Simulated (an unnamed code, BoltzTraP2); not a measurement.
## What limits the mobility in AgI (Iodargyrite): linear response at Γ

unnamed code; DFT PBE, scalar-relativistic, plane waves, PAW.

The response to fields and displacements at Γ gives ε∞, the Born charges and the optical modes.

The database entry behind the starting cell is an old determination (1935), so it need not match the best structure at ambient conditions.

Input file input.yaml:

```yaml
crystal:
  lattice:
    - [4.590000229, 0.0, 0.0]
    - [-2.2950001145, 3.9750568017, 0.0]
    - [0.0, 0.0, 7.52]
  atoms:
    - { symbol: Ag, position: [0.6666666667, 0.3333333333, 0.627934231] }
    - { symbol: Ag, position: [0.3333333333, 0.6666666667, 0.127934231] }
    - { symbol: I, position: [0.6666666667, 0.3333333333, 0.002065769] }
    - { symbol: I, position: [0.3333333333, 0.6666666667, 0.502065769] }
kpoints:
  mp_grid: { grid: [9, 9, 4] }
hamiltonian:
  xc: pbe
scf:
  occupations: { method: fixed }
output:
  eigenvalues: true
phonons:
  method: dfpt
  dielectric: true
  rigid_motions: translations
```

Run with:

```
dft run input.yaml --threads 2 --pin off --max-ram 5120MiB --backend cpu --events-out ev --progress --plain --runs-dir out
```

Q: Predict the Born charge.

Neutrality makes the Born charges add up to zero. The most electronegative element, I, alone carries negative charge. Symmetry leaves 2 kinds of site among the 4 atoms, and equivalent atoms share their principal values.

ε∞:

```
5.20 0.00 0.00
0.00 5.20 0.00
0.00 0.00 5.29
```

ε₀ (ions relaxed, fixed cell):

```
6.71 0.00 0.00
0.00 6.71 0.00
0.00 0.00 6.92
```

Born charge (rows field, columns displacement) (e), principal values of the symmetric part by kind of site:

| atom | atoms with these values | low | middle | high | mean |
| --- | --- | --- | --- | --- | --- |
| Ag1 | 2 | 1.19 | 1.19 | 1.23 | 1.20 |
| I3 | 2 | -1.23 | -1.19 | -1.19 | -1.20 |

In full for Ag1:

```
1.19 0.00 0.00
0.00 1.19 0.00
0.00 0.00 1.23
```

No LO-TO term; unit eigenvectors of the mass-weighted matrix. The modes at Γ (shares of kinetic energy by element, %):

| mode | frequency (cm⁻¹) | symmetry | Ag % | I % |
| --- | --- | --- | --- | --- |
| 1 | 0.0 | - | 46 | 54 |
| 2 | 0.0 | - | 46 | 54 |
| 3 | 0.0 | - | 46 | 54 |
| 4 | 15.2 | E2 | 54 | 46 |
| 5 | 15.2 | E2 | 54 | 46 |
| 6 | 76.6 | B1 | 75 | 25 |
| 7 | 106.5 | - | 54 | 46 |
| 8 | 107.0 | - | 54 | 46 |
| 9 | 107.0 | - | 54 | 46 |
| 10 | 112.7 | E2 | 46 | 54 |
| 11 | 112.7 | E2 | 46 | 54 |
| 12 | 124.5 | B1 | 25 | 75 |

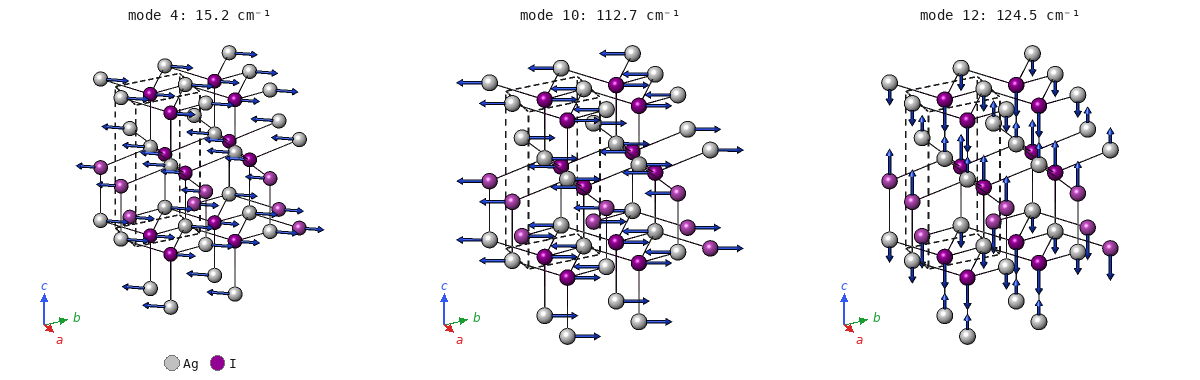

Displacement patterns of modes 4, 10 and 12 at Γ; arrows are exaggerated. 2×2×1 cells are drawn. Some periodic images of atoms are drawn too.

Cost of the run (unnamed code, DFPT phonons, PBE, AgI, 4 atoms, k-mesh 9×9×4, cutoff 420 eV): 1.8 min of wall time on 2 threads of AMD EPYC 9R45 (Zen 5), shared host.

[Launcher and loader lines and one remark on files are left out of these logs.]

[Logs are printed without paths, hosts, clocks, repeated set-up lines and the standing remarks that a program may print on its own settings, such as how far it seeks lower states.]

[Hosts, paths, dates, database ids (printed as entryN), source tags and the programs' standing remarks are cut or masked in the printed files.]
